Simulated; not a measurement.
# Vibrational spectrum of crystalline Rb₂Te

Rb₂Te in the cubic space group Fm3̄m; a = 8.264 Å. Frequencies computed with LDA from force constants that density-functional perturbation theory gave on 3 × 3 × 3 wavevectors, at the computed lattice constants. The density of states is smoothed a little.

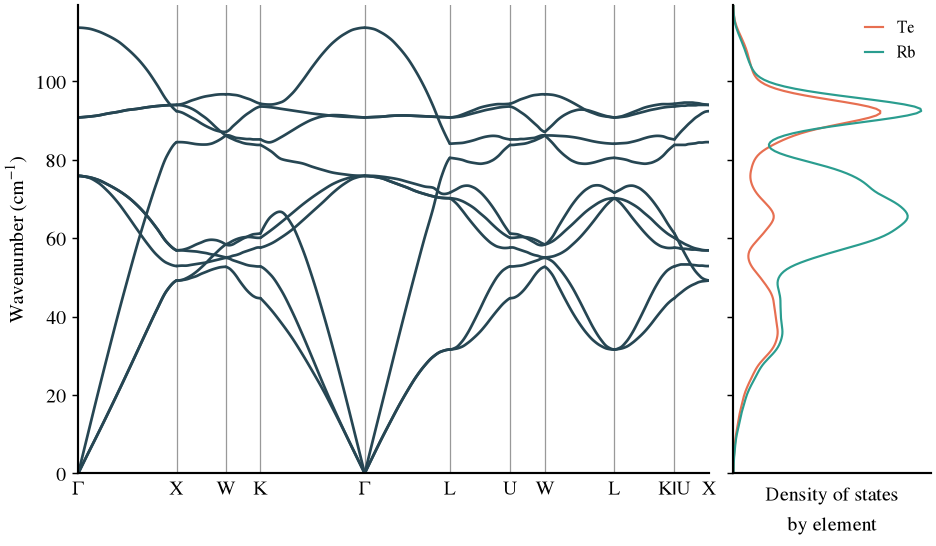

**What do the slopes of the acoustic branches at Γ tell?** The slopes of the acoustic branches next to Γ give speeds of sound towards X of 1.3 km/s for the two transverse waves and 2.5 km/s for the longitudinal one.

**How many atoms does the primitive cell hold, judging by the number of branches?** Three: there are 9 branches, three for each atom.

**Which of the acoustic branches coincide along a line from Γ?** Along Γ–X, for example, the two lowest branches coincide: they are the transverse acoustic pair, which reaches 49.2 cm⁻¹ at X.

**What is the highest frequency on the path, in cm⁻¹ and in THz?** 114 cm⁻¹, which is 3.41 THz.

The LO–TO splitting is included. It puts the highest mode at Γ, approached from X, at 114 cm⁻¹; without it all modes there would lie at 90.8 cm⁻¹ or below.

The run says nothing on whether this crystal structure is the stable one.

Measured cost: 6.9 s on 1 × NVIDIA GB200 (shared by up to 2 runs) with 16 threads of Arm Neoverse V2, shared host (DFPT phonons, LDA, Rb2Te, 3 atoms, k-mesh 6×6×6, cutoff 420 eV, q-mesh 3×3×3).
